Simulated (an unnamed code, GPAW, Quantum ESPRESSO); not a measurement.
# Monolayer T-TaSe2: surface electronic structure, part 6 of 8

Wanted: the bands by layer, the work function or ionisation potential, and valence spectra of monolayer T-TaSe2. The plain 1×1 cell leaves out the charge-density wave that the real sheet forms. Spin–orbit coupling is left out of the bands unless a step names it.

unnamed code, Quantum ESPRESSO 7.5 and GPAW 26.7.0; DFT, PBEsol, plane-wave PAW, default files, scalar-relativistic (the session's first sound run).

So far, work function, upper face (eV): 4.70 in steps 3, 4 and 6.

## (9) GPAW, plane waves

This step: DFT, PBEsol, PAW datasets of GPAW, plane waves, scalar-relativistic (GPAW 26.7.0).

GPAW, with its own PAW datasets and plane waves, is a further check on the main run's cell.

Contents of run.py:

```python
import json
import numpy as np
from ase import Atoms
from ase.parallel import paropen
from gpaw import GPAW, PW, FermiDirac, Mixer, MixerDif, setup_paths

setup_paths.insert(0, '.')
atoms = Atoms(['Se', 'Ta', 'Se'],
              cell=[[3.492971, 0.0, 0.0], [-1.746485, 3.025002, 0.0], [0.0, 0.0, 18.269615]],
              scaled_positions=[[0.666667, 0.333333, 0.58885], [0.0, 0.0, 0.500003], [0.333333, 0.666667, 0.411157]],
              pbc=(True, True, True),
              magmoms=[0.0, -0.6, 0.0])
params = dict(mode=PW(420),
              xc='PBEsol',
              kpts={'size': (12, 12, 1), 'gamma': True},
              occupations=FermiDirac(0.05),
              nbands=-8,
              maxiter=200,
              txt='gs.txt',
              mixer=MixerDif(0.05, 8, 80))
atoms.calc = calc = GPAW(**params)
atoms.get_potential_energy()
ef = calc.get_fermi_level()
nk, ns = len(calc.get_ibz_k_points()), calc.get_number_of_spins()
out = dict(free=atoms.get_potential_energy(force_consistent=True), ef=ef, nel=calc.get_number_of_electrons(), cell=atoms.cell[:], frac=atoms.get_scaled_positions(wrap=False),
           eig=[[calc.get_eigenvalues(k, s) for k in range(nk)] for s in range(ns)], forces=atoms.get_forces(apply_constraint=False), moments=atoms.get_magnetic_moments())
out['v'] = calc.get_electrostatic_potential().mean(axis=(0, 1))
out['site_potential'] = calc.get_atomic_electrostatic_potentials()
dos = calc.dos(shift_fermi_level=False)
e = ef + np.arange(-30, 12, 0.05)
out['e'], out['dos'] = e - ef, dos.raw_dos(e, width=0.15)
kpts = [[0.333333, 0.333333, 0.0], [0.316667, 0.316667, 0.0], [0.3, 0.3, 0.0], [0.283333, 0.283333, 0.0], ..., [0.35, 0.3, 0.0]]  # list cut here
bands = calc.fixed_density(kpts=kpts, symmetry='off', txt='bands.txt', convergence={'bands': -2})
out['band_e'] = [[bands.get_eigenvalues(k, s) for k in range(len(kpts))] for s in range(ns)]
bands.write('bands.gpw', mode='all')
with paropen('out.json', 'w') as f:
    json.dump(out, f, default=lambda a: a.tolist())
```

On the command line:

```
gpaw-setup -f PBEsol Se > setup.log
gpaw-setup -f PBEsol Ta > setup.log
OMP_NUM_THREADS=1 mpirun -n 4 gpaw python run.py > run.log
```

Numbers of over 12 decimals in the logs are rounded to 6 here.

The program printed:

```text
__  _  _
 | _ |_)|_||  |
 |__||  | ||/\| - 26.7.0

units:  Angstrom and eV
cores:  4
OpenMP: True

Versions:

Paths:

Git-hashes:

OMP_NUM_THREADS: 1

Environment variables:
  GPAW_CPUPY:          False
  GPAW_DEBUG:          False
  GPAW_MPI_BACKEND:    cgpaw
  GPAW_MPI_OPTIONS:    None
  GPAW_NO_C_EXTENSION: False
  GPAW_NO_GPU_MPI:     False
  GPAW_TRACE:          False
  GPAW_USE_GPUS:       False

Input parameters:
  mode=PW(ecut=420.0),
  kpts=MonkhorstPack(size=(12, 12, 1), gamma=True),
  maxiter=200,
  mixer=Pulay(name='pulay', nmaxold=8, beta=0.05, weight=80, sigma=0.015, g_ss=None),
  nbands=-8,
  occupations=Occupations(name='fermi-dirac', width=0.05, fixmagmom=False),
  xc=XC(name='PBEsol')

Diagonalizing LCAO Hamiltonian
Converting LCAO to pw mode

            Se

       Ta
         Se

Atoms  # Å, Bohr magnetons
|   | symbol |         x |        y |         z |    initial magnetic moments |
|---|--------|-----------|----------|-----------|-----------------------------|
| 0 |     Se |  1.746487 | 1.008333 | 10.758063 | ( 0.0000,  0.0000,  0.0000) |
| 1 |     Ta |  0.000000 | 0.000000 |  9.134862 | ( 0.0000,  0.0000, -0.6000) |
| 2 |     Se | -0.000001 | 2.016669 |  7.511680 | ( 0.0000,  0.0000,  0.0000) |

Unit cell  # Å
| periodic |         x |        y |         z |   lengths |     angles |
|----------|-----------|----------|-----------|-----------|------------|
|      yes |  3.492971 | 0.000000 |  0.000000 |  3.492971 |  90.000000 |
|      yes | -1.746485 | 3.025002 |  0.000000 |  3.492971 |  90.000000 |
|      yes |  0.000000 | 0.000000 | 18.269615 | 18.269615 | 119.999990 |

Number of symmetries: 1
Symmetry operations  # r_c * U_cc + t_c -> r_c
|   | kind |            matrix            |
|---|------|------------------------------|
| 0 |  E   |  1, 0, 0,  0, 1, 0,  0, 0, 1 |

BZ-sampling:
  Number of BZ points: 144
  Number of IBZ points: 74

  Monkhorst-Pack size: [12, 12, 1]
  Monkhorst-Pack shift: [0.041667, 0.041667, 0.0]

K-points  # in reciprocal-cell coordinates
|     |                                coordinates |     weight |
|-----|--------------------------------------------|------------|
|   0 | ( -0.00000000,  -0.00000000,   0.00000000) | 0.00694444 |
|   1 | ( -0.00000000,   0.08333333,   0.00000000) | 0.01388889 |
|   2 | ( -0.00000000,   0.16666667,   0.00000000) | 0.01388889 |
|   3 | ( -0.00000000,   0.25000000,   0.00000000) | 0.01388889 |
|   4 | ( -0.00000000,   0.33333333,   0.00000000) | 0.01388889 |
|   5 | ( -0.00000000,   0.41666667,   0.00000000) | 0.01388889 |
|   6 | ( -0.00000000,   0.50000000,   0.00000000) | 0.00694444 |
|   7 | (  0.08333333,  -0.41666667,   0.00000000) | 0.01388889 |
|   8 | (  0.08333333,  -0.33333333,   0.00000000) | 0.01388889 |
|   9 | (  0.08333333,  -0.25000000,   0.00000000) | 0.01388889 |
| ... |                                            |            |
|  73 | (  0.50000000,   0.50000000,   0.00000000) | 0.00694444 |

Plane wave coefficients: 3800
Cutoff: 420.0 eV

Spin-components: 2 (collinear spins)
Bands:           21
Projectors:      16
Spin-degeneracy: 1
Datatype:        complex128

  Storage: CPU
  Wave functions: 187_126_464 bytes (46_781_616 per core)
  Projectors: 102_474_016 bytes (25_618_504 per core)

Parallelization:
  kpt:    4
  domain: 1
  band:   1

Density:
  Valence electrons: 25.0
  Components: 2
  Grid points: [18 18 90]
  Charge: 0.0  # |e|

Potential:
  Grid points: [18 18 90]

species:
  Se:
    name:    Selenium
    Z:       34.0
    valence: 6
    core:    28
    charge:  0.0  # [|e|]
    compensation charges:
      type: gauss
      rc: 0.27  # [Å]
      lmax: 2
    cutoffs:
      filter: 1.77  # [Å]
      core: 2.67  # [Å]
    projectors
    | kind |    occ | energy [eV] | rcut [Å] |
    |------|--------|-------------|----------|
    |   4s |  2.000 |     -17.281 |    0.847 |
    |   4p |  4.000 |      -6.511 |    1.005 |
    |    s |        |       9.930 |    0.847 |
    |    p |        |      20.700 |    1.005 |
    |    d |        |       0.000 |    0.847 |

    Using partial waves for Se as LCAO basis

  Ta:
    name:    Tantalum
    Z:       73.0
    valence: 13
    core:    60
    charge:  0.0  # [|e|]
    compensation charges:
      type: gauss
      rc: 0.42  # [Å]
      lmax: 2
    cutoffs:
      filter: 2.36  # [Å]
      core: 3.45  # [Å]
    projectors
    | kind |    occ | energy [eV] | rcut [Å] |
    |------|--------|-------------|----------|
    |   5s |  2.000 |     -72.818 |    1.365 |
    |   6s |  2.000 |      -5.457 |    1.365 |
    |   5p |  6.000 |     -39.444 |    1.349 |
    |   6p |  0.000 |      -1.369 |    1.349 |
    |   5d |  3.000 |      -3.632 |    1.307 |
    |    d |        |      23.579 |    1.307 |

    Using partial waves for Ta as LCAO basis

Reference energy: -556162.803519  # eV

eigensolver:
  PPCG
  Converge bands: occupied
  niter=2

density mixing:
  Pulay-Mixer
  Linear mixing parameters: 0.05
  Old densities: 8
  Fourier metric: weight=80, sigma=0.015

occupation numbers:
  Fermi-Dirac:
    width: 0.0500  # eV

poisson solver:
  ecut: 3360.0  # eV

xc functional:
  name: PBEsol with 2 nearest neighbor stencil

convergence criteria:
- Maximum [total energy] change in last 3 cyles: 0.0005 eV / valence electron
- Maximum integral of absolute [dens]ity change: 0.0001 electrons / valence electron
- Maximum integral of absolute [eigenst]ate change: 4e-08 eV^2 / valence electron
maximum number of iterations: 200

SCF iterations
|iter     |      energy | eigst |  dens |  magmom |
|---------|-------------|-------|-------|---------|
|iter:   1|  -20.889102 | +0.01 |       |  -0.5990|
|iter:   2|  -20.837430 | -1.66 | -1.08 |  -0.5775|
|iter:   3|  -20.639144 | -1.70 | -1.12 |  -0.4527|
|iter:   4|  -20.623843 | -2.84 | -1.33 |  -0.4213|
|iter:   5|  -20.608617 | -2.21 | -1.38 |  -0.2819|
|iter:   6|  -20.619477 | -2.45 | -1.66 |  -0.1647|
|iter:   7|  -20.609306c| -2.61 | -1.82 |  -0.1301|
|iter:   8|  -20.609263c| -4.05 | -2.17 |  -0.0959|
|iter:   9|  -20.609001c| -3.87 | -2.32 |  -0.0756|
|iter:  10|  -20.609266c| -5.10 | -2.57 |  -0.0618|
|iter:  11|  -20.609595c| -5.20 | -2.66 |  -0.0368|
|iter:  12|  -20.609691c| -5.72 | -2.93 |  -0.0274|
|iter:  13|  -20.609735c| -6.09 | -3.03 |  -0.0220|
|iter:  14|  -20.609815c| -5.25 | -3.12 |  -0.0015|
|iter:  15|  -20.609815c| -6.79 | -3.89 |  -0.0015|
|iter:  16|  -20.609816c| -7.19 | -3.91 |  -0.0004|
|iter:  17|  -20.609816c| -7.68c| -4.07c|  -0.0010|

Converged in 17 steps
Energy contributions relative to reference atoms: (reference = -556162.803519)

Energy contributions:
  Kinetic:          21.253788
  Coulomb:         -22.558299
  Zero:             -0.381170
  External:          0.000000
  Xc:              -18.918009
  Entropy:          -0.012251
  Spinorbit:         0.000000
  ----------------------------
  Free energy:     -20.615941
  Extrapolated:    -20.609816

dipole moment: (-6.274861, -10.868383, 0.000118)  # |e|*Ang

Total magnetic moment: (0.000000, 0.000000, -0.000996)

Local magnetic moments
|        x |        y |         z |
|----------|----------|-----------|
| 0.000000 | 0.000000 |  0.000119 |  # Se   0
| 0.000000 | 0.000000 | -0.000854 |  # Ta   1
| 0.000000 | 0.000000 |  0.000118 |  # Se   2

Fermi level: -0.432
Eigenvalues  # (at kpt = [-0.000, -0.000, 0.000])
| band index |      eig [eV] | occ [0-1] |      eig [eV] | occ [0-1] |
|------------|---------------|-----------|---------------|-----------|
|          0 |       -69.065 |     1.000 |       -69.065 |     1.000 |
|        ... |               |           |               |           |
|          4 |       -15.088 |     1.000 |       -15.088 |     1.000 |
|          5 |       -13.906 |     1.000 |       -13.906 |     1.000 |
|          6 |        -6.431 |     1.000 |        -6.431 |     1.000 |
|          7 |        -3.690 |     1.000 |        -3.690 |     1.000 |
|          8 |        -3.690 |     1.000 |        -3.690 |     1.000 |
|          9 |        -2.840 |     1.000 |        -2.840 |     1.000 |
|         10 |        -0.594 |     0.962 |        -0.594 |     0.962 |
|         11 |        -0.594 |     0.962 |        -0.594 |     0.962 |
|         12 |        -0.329 |     0.112 |        -0.330 |     0.114 |
|         13 |        -0.329 |     0.112 |        -0.330 |     0.114 |
|         14 |        -0.220 |     0.014 |        -0.222 |     0.015 |
|         15 |         3.427 |     0.000 |         3.427 |     0.000 |
|         16 |         3.607 |     0.000 |         3.607 |     0.000 |
|         17 |         3.607 |     0.000 |         3.607 |     0.000 |
|         18 |         4.060 |     0.000 |         4.060 |     0.000 |
|         19 |         4.370 |     0.000 |         4.370 |     0.000 |
|         20 |         4.804 |     0.000 |         4.803 |     0.000 |

No gap
No difference between direct/indirect transitions

Forces  # eV/Ang
|        x |        y |        z |
|----------|----------|----------|
| -0.00001 |  0.00001 |  0.08347 |  # Se   0
| -0.00000 |  0.00000 |  0.00025 |  # Ta   1
|  0.00001 | -0.00001 | -0.08356 |  # Se   2

```

This step gave:

* free energy: -20.62 eV
* Fermi energy: -0.4323 eV
* site moments: 0, -0.001, 0 μB
* absolute magnetization: 0 μB
* work function, upper face: 4.716 eV
* work function, lower face: 4.716 eV
* DOS at the Fermi level: 1.511 states/eV/cell

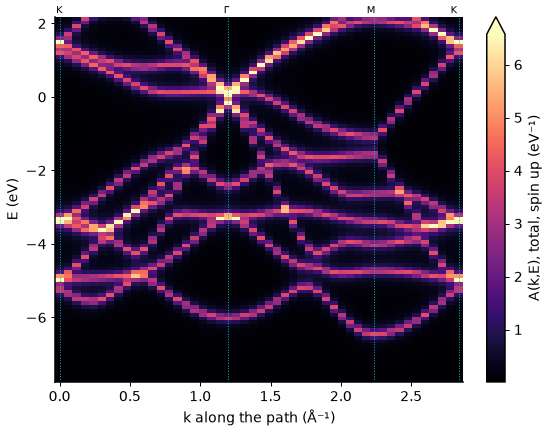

A(k,E), total, spin up over k along the path and E. Zero: Fermi level.

Peaks of A(k,E) at the labelled points: for each region the eleven nearest the zero at most, each over 6 % of that point's highest, and the highest may be left out; weight and spread sum the levels within three half widths or 0.3 eV, so near peaks share levels. Peaks of the spectral function, the first 40 of 52 rows:

```
point  weight on  E (eV)  A (1/eV)  weight near the peak  rms spread of levels (eV)
    K      total   -5.24     8.936                     2                          0
    K      total   -4.94     16.47                     4                          0
    K      total   -3.34     23.88                     6                      0.003
    K      total    1.22     9.287                     6                      0.127
    K      total    1.48     16.58                     6                      0.127
    K        top   -5.24     2.832                 0.642                          0
    K        top   -4.94     4.723                 1.142                          0
    K        top   -3.34     7.554                   1.9                      0.003
    K        top    1.22      0.72                 0.864                      0.092
    K        top    1.48     3.015                 0.864                      0.092
    K     middle   -5.24     0.707                  0.14                          0
    K     middle   -4.94     2.287                 0.563                          0
    K     middle   -3.34     4.163                 1.044                      0.001
    K     middle    1.22      5.42                 2.905                      0.133
    K     middle    1.48     7.086                 2.905                      0.133
    Γ      total      -6      7.98                     2                          0
    Γ      total   -3.26        16                     4                          0
    Γ      total    -2.4     8.069                     2                          0
    Γ      total   -0.16     17.64                     8                      0.132
    Γ      total     0.1     19.99                    10                      0.152
    Γ        top      -6     1.883                 0.472                          0
    Γ        top   -3.26     2.938                 0.731                          0
    Γ        top    -2.4     2.516                 0.629                          0
    Γ        top   -0.16     6.367                 1.872                        0.1
    Γ        top     0.2     2.733                 0.814                      0.053
    Γ     middle      -6     3.074                 0.771                          0
    Γ     middle   -3.26     5.436                 1.364                          0
    Γ     middle    -2.4     0.792                 0.186                          0
    Γ     middle     0.1     7.646                 2.241                       0.07
    M      total   -6.44     7.983                     2                          0
    M      total   -4.72     8.037                     2                          0
    M      total      -4     8.214                     2                          0
    M      total   -3.38     8.219                     2                          0
    M      total   -2.62     8.042                     2                          0
    M      total   -1.58      8.21                     2                          0
    M      total   -1.06     8.101                     2                      0.001
    M      total    2.08      8.17                     2                          0
    M        top   -6.44     2.207                 0.553                          0
    M        top   -4.72     2.921                 0.731                          0
    M        top      -4     2.136                 0.517                          0
```

From the Fermi level. The planar mean, electrostatic potential by z:

```
z (Å)  planar mean, electrostatic potential (eV)
    0                                       4.72
    2                                       4.72
    4                                       4.71
    6                                       4.23
    8                                      -8.27
   10                                      -6.02
   12                                       3.59
   14                                       4.71
   16                                       4.72
   18                                       4.72
```

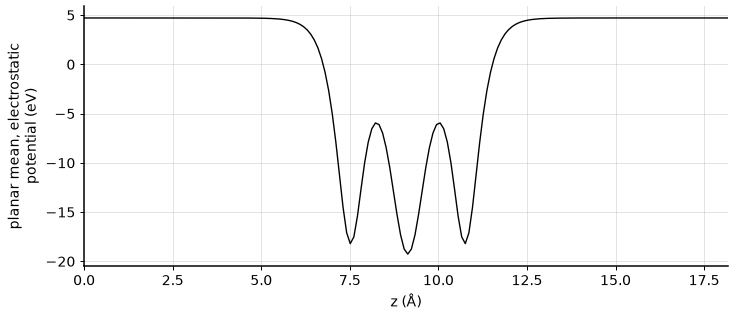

Planar mean, electrostatic potential against z.

The DOS has structure finer than the step of the table below, so its rows give means over 1 eV, whole bins alone (the curve runs from -15.9 to 4.45 eV). Peaks (eV: height): -13.2: 5.02, -4.8: 4.62, -4.0: 3.27, -3.5: 4.73, -2.2: 3.08, 2.0: 2.97, 4.0: 2.96.

The DOS by E, zero at the Fermi level; means over each step:

```
E (eV)  DOS (states/eV/cell)
   -15                0.0913
   -14                 0.839
   -13                  3.07
   -12               0.00230
   -11                     0
   -10                     0
    -9                     0
    -8                     0
    -7                0.0201
    -6                  1.15
    -5                  2.47
    -4                  2.67
    -3                  3.11
    -2                  2.14
    -1                 0.789
     0                  1.41
     1                  1.75
     2                  2.33
     3                  1.46
```

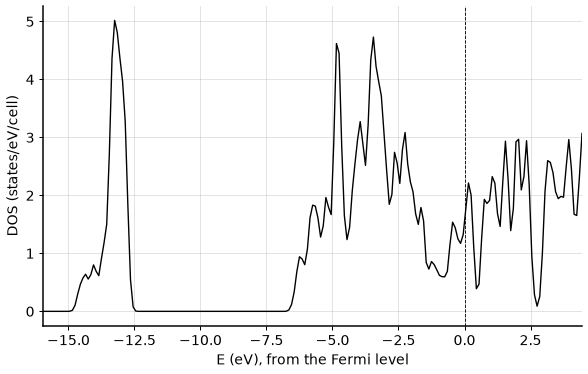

DOS, plotted against E.

Levels are drawn here with a half width of 0.08 eV, so heights of A(k,E) don't compare between steps with other widths.

(Part 6 of 8 ends here.)

[Logs are printed without paths, hosts, clocks, repeated set-up lines and the standing remarks that a program may print on its own settings, such as how far it seeks lower states.]

[Hosts, paths, dates, database ids (printed as entryN), source tags and the programs' standing remarks are cut or masked in the printed files.]

[Maps of the electrostatic potential energy from the unnamed code leave out the sawtooth potential of an applied field or a dipole correction, so their vacuum need not be flat; work functions include it.]
